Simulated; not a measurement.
# KMnF₃: how its magnetic order melts

KMnF₃ (space group Pm3̄m, No. 221), a = 4.189 Å. Exchange couplings were calculated with the LDA+U functional (a plane-wave cutoff of 420 eV and 3 × 6 × 6 k-points for the magnetic cell of 10 atoms), with U = 4 eV on Mn d, in the antiferromagnetic state. A classical Heisenberg model with these couplings (pairs out to 5.9 Å, 768 spins in a periodic cell) was then sampled by Monte Carlo. The order parameter is 1 when all spins follow the pattern of the state that the couplings come from.

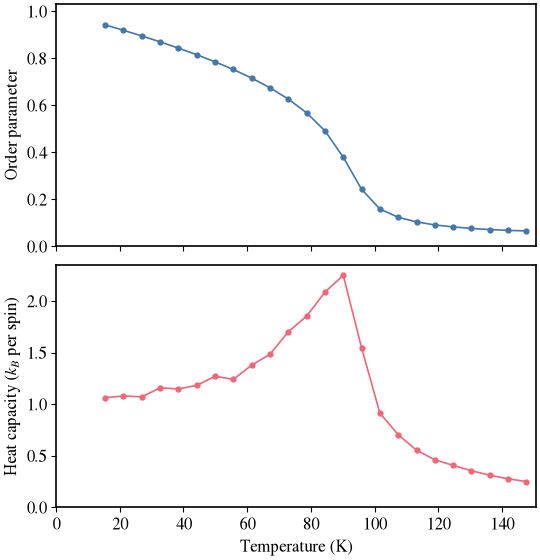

The heat capacity is highest at 90 K, and the order parameter falls through one half at 84 K. Mean-field theory with the same couplings gives 128 K, 42 % more: it leaves out fluctuations, and the small cell moves the peak down by a few per cent too. Above the transition the order parameter doesn't drop to zero, because the cell holds only 768 spins. In experiment too, the crystal is an antiferromagnet.

The run (SCF, exchange couplings and bands, from a saved state, LDA+U, spin-polarised, KMnF3, 10 atoms, k-mesh 3×6×6, cutoff 420 eV) took 2.1 min on 4 threads of Arm Neoverse V2, shared host. The earlier runs whose files it reads are not counted.
